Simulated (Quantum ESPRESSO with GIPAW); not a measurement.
# Strain and magnetic shielding in Li₂O

Li₂O (space group Pnma, No. 62). GIPAW with PBEsol, as programmed for Quantum ESPRESSO, gave the shielding tensors, with the atoms relaxed in each cell. The cell was strained equally along all axes, from −1.5 to 1.5 %. Lines are parabolas through the points.

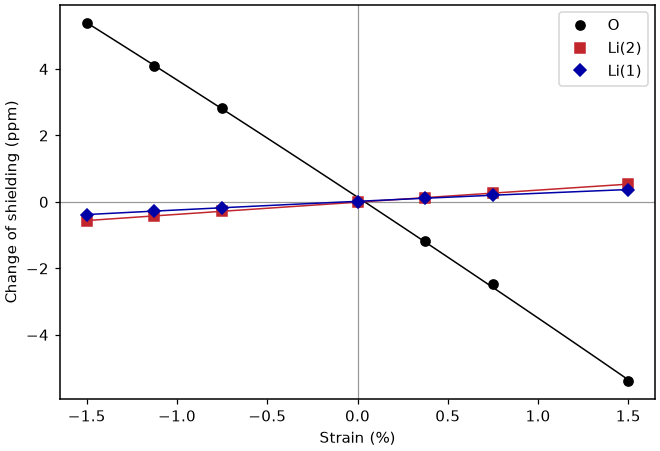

| strain (%) | mean bond at O (Å) | O (ppm) | Li(2) (ppm) | Li(1) (ppm) |
| --- | --- | --- | --- | --- |
| −1.5 | 2.039 | 200.3 | 75.28 | 76.61 |
| −1.1 | 2.047 | 198.9 | 75.42 | 76.71 |
| −0.8 | 2.055 | 197.7 | 75.56 | 76.82 |
| 0.0 | 2.072 | 194.9 | 75.85 | 76.99 |
| 0.4 | 2.079 | 193.7 | 75.97 | 77.10 |
| 0.8 | 2.087 | 192.4 | 76.10 | 77.20 |
| 1.5 | 2.104 | 189.5 | 76.38 | 77.36 |

O moves most, by −3.6 ppm for 1 % of strain near zero. Its mean bond grows from 2.039 to 2.104 Å over the series, so a bond longer by 0.01 Å goes with −1.66 ppm of shielding. The shift changes the opposite way, as it counts down from a reference: δ = σ(reference) − σ. Li(2) and Li(1) move the other way. Zero strain is the given cell, which needn't be this functional's own rest cell. Li₂O normally takes another structure (Fm3̄m).

Values given without a source come from calculations.

Measured cost of this study's runs, whether or not they are used above (PBEsol, Li2O, 12 atoms, k-mesh 4×6×4, cutoff 55 Ry), all on 4 MPI ranks of Intel Xeon 6975P-C (Granite Rapids), shared host:

| program | run | runs | wall time |
| --- | --- | --- | --- |
| Quantum ESPRESSO's pw.x | SCF | 7 | 42 to 54 s each |
| Quantum ESPRESSO's gipaw.x | NMR shieldings | 7 | 6 to 6.4 min each |

Each time is that of one step. Some steps read the files of earlier runs, which need not all be listed here.

[This study's Quantum ESPRESSO runs used a patched development version (8.0dev).]
